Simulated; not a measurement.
# FeB4: from the listed structure to its properties

Aim: for FeB4, relax cell and atoms, compute bands, density of states and charges and compare with the cell as listed.

Program: an electronic-structure code. Level of theory: DFT PBE, scalar-relativistic, plane waves, PAW. These are calculated values, not measurements.

## (1) The starting structure

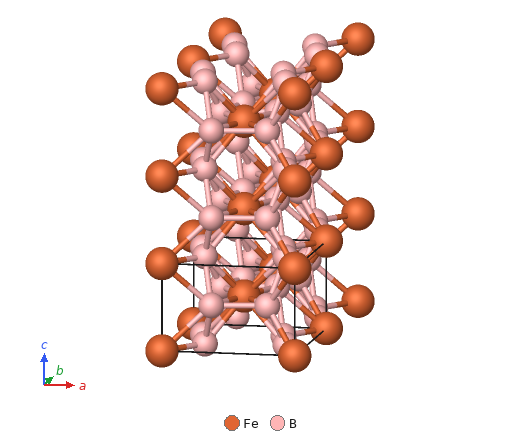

The starting structure, seen slightly off an axis (iron orange, boron pink). 1×2×3 cells are drawn. Atoms on the faces are drawn again on the opposite ones.

As a file:

```
CELL_PARAMETERS angstrom
4.57860 0.00000 0.00000
0.00000 5.29810 0.00000
0.00000 0.00000 2.99910
ATOMIC_POSITIONS crystal
Fe 0.00000 0.00000 0.00000
Fe 0.50000 0.50000 0.50000
B 0.24870 0.31230 0.00000
B 0.75130 0.68770 0.00000
B 0.74870 0.18770 0.50000
B 0.25130 0.81230 0.50000
B 0.34110 0.12630 0.50000
B 0.65890 0.87370 0.50000
B 0.84110 0.37370 0.00000
B 0.15890 0.62630 0.00000
```

The structure comes from the Crystallography Open Database.

## (2) A first look at the start

input.yaml

```yaml
crystal:
  lattice:
    - [4.5786, 0.0, 0.0]
    - [0.0, 5.2981, 0.0]
    - [0.0, 0.0, 2.9991]
  atoms:
    - { symbol: Fe, position: [0.0, 0.0, 0.0], spin: 4.0 }
    - { symbol: Fe, position: [0.5, 0.5, 0.5], spin: 4.0 }
    - { symbol: B, position: [0.2487, 0.3123, 0.0] }
    - { symbol: B, position: [0.7513, 0.6877, 0.0] }
    - { symbol: B, position: [0.7487, 0.1877, 0.5] }
    - { symbol: B, position: [0.2513, 0.8123, 0.5] }
    - { symbol: B, position: [0.3411, 0.1263, 0.5] }
    - { symbol: B, position: [0.6589, 0.8737, 0.5] }
    - { symbol: B, position: [0.8411, 0.3737, 0.0] }
    - { symbol: B, position: [0.1589, 0.6263, 0.0] }
basis:
  ecutwfc: 420
kpoints:
  mp_grid: { grid: [4, 4, 6] }
hamiltonian:
  xc: pbe
scf:
  occupations: { method: gaussian, width: 0.1 }
  lower_state_search: "off"
output:
  forces: true
  stress: true
  eigenvalues: true
  populations: true
magnetization:
  spin_polarized: true
```

Launch:

```
dft run input.yaml --threads 2 --pin off --max-ram 5120MiB --backend cpu --events-out ev --progress --plain --runs-dir out
```

Standard output, shortened:

```text
[...]
SCF converged after 19 iterations
Magnetization: -0.0001 μB (28.0000 up, 28.0000 down)
Absolute magnetization: 0.0001 μB (∫|ρ↑−ρ↓|, with the PAW one-centre terms)
Spin contamination: 0.0000 ħ² per cell (⟨S²⟩ above its minimum at these occupations)
[...]
Free energy (F): -10210.035425 eV
[...]
E sigma→0 (E₀):  -10210.025139 eV
Entropy (-TS):   -0.020571 eV (-2.057 meV/atom)
Fermi energy:    14.449070 eV
[...]
--- Forces (eV/Å), atoms counted from 1 ---
  atom   1  Fe     0.00000000     0.00000000     0.00000000
  atom   2  Fe     0.00000000     0.00000000     0.00000000
  atom   3  B     -0.00732465     0.01592716     0.00000000
[...]
  atom   8  B      0.02863576    -0.02463213    -0.00000000
[...]
--- Stress (GPa, compression-positive) ---
       -5.654926      -0.000000       0.000000
       -0.000000      -4.324304       0.000000
        0.000000       0.000000      -1.808340
  P = ⅓ Tr σ = -3.9292 GPa (-39.292 kbar)
--- Band table (eV; the first three rows and the last of 72) ---
[...]
--- Löwdin populations: 10 sites ---
  site symbol       q [e]    m [muB]
     0     Fe     15.3464    -0.0000
     1     Fe     15.3464    -0.0000
     2      B      3.1575    -0.0000
     3      B      3.1575    -0.0000
     4      B      3.1575    -0.0000
     5      B      3.1575    -0.0000
     6      B      3.1172     0.0000
     7      B      3.1172     0.0000
     8      B      3.1172     0.0000
     9      B      3.1172     0.0000
  spilling = 0.003719 (of n_electrons = 56.000000)
```

Run time: 18 s. Hardware: 2 threads of Arm Neoverse V1, shared host; peak memory 0.42 GiB.

Site by site:

```csv
atom,Löwdin electrons
Fe1,15.35
Fe2,15.35
B3,3.16
B4,3.16
B5,3.16
B6,3.16
B7,3.12
B8,3.12
B9,3.12
B10,3.12
```

The Löwdin counts miss 0.21 of the 56 electrons, which the atomic orbitals do not span, so they are no charges.

From the probe: pressure -3.9 GPa, largest force 0.04 eV/Å, gap on this mesh none (metal). By this gap the next run takes a mesh of 8×8×12.

(Part 1 of 4 ends here.)
